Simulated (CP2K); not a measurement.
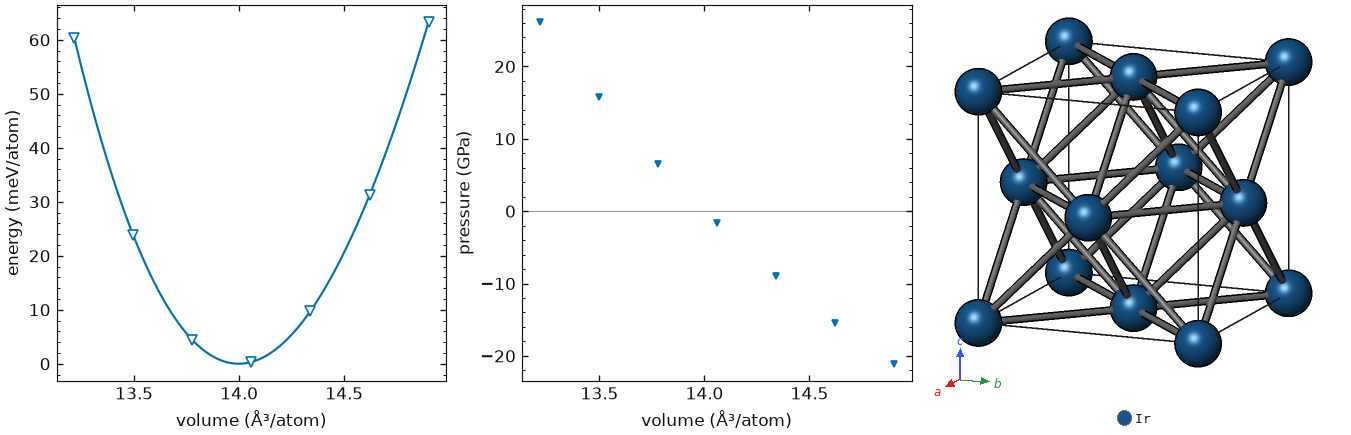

Figure. Energy and pressure against volume for Ir, space group Fm-3m (No. 225). The conventional cell is drawn beside the plot.

A third-order Birch–Murnaghan fit gives V0 = 14.00 Å³/atom, B0 = 394 GPa and B′ = 5.0. The energy is 60.43 meV/atom at volume 13.22 Å³/atom and 63.37 meV/atom at 14.90 Å³/atom; the lowest computed point is at volume 14.06 Å³/atom (0.32 meV/atom), and no other minimum shows. The pressure falls from 26.19 GPa at volume 13.22 Å³/atom to −21.08 GPa at 14.90 Å³/atom, and changes sign near 14.00 Å³/atom.

Computed with CP2K 2026.2: DFT in Gaussian orbitals with a plane-wave density, no spin polarisation; energies at scaled volumes of the given cell, shape and fractions fixed, counted from the fit's minimum, third-order Birch-Murnaghan fit. Level: PBEsol.

k mesh 12×12×12; occupations Fermi–Dirac; smearing width 0.05 eV; potentials GTH PBE with UZH TZVP basis; density cutoff 6123 eV; program settings ngrids 4, basis sets Ir TZVP-MOLOPT-PBE-GTH-q17, cutoff ry 450 Ry, rel cutoff ry 60 Ry.

Cell as given: a = 2.709 Å, b = 2.709 Å, c = 2.709 Å, α = 60.00°, β = 60.00°, γ = 60.00°; 1 atom.

A run of the PBEsol equation of state behind this took 14 min of wall time on one thread of Arm Neoverse V2. The host was shared with other jobs.
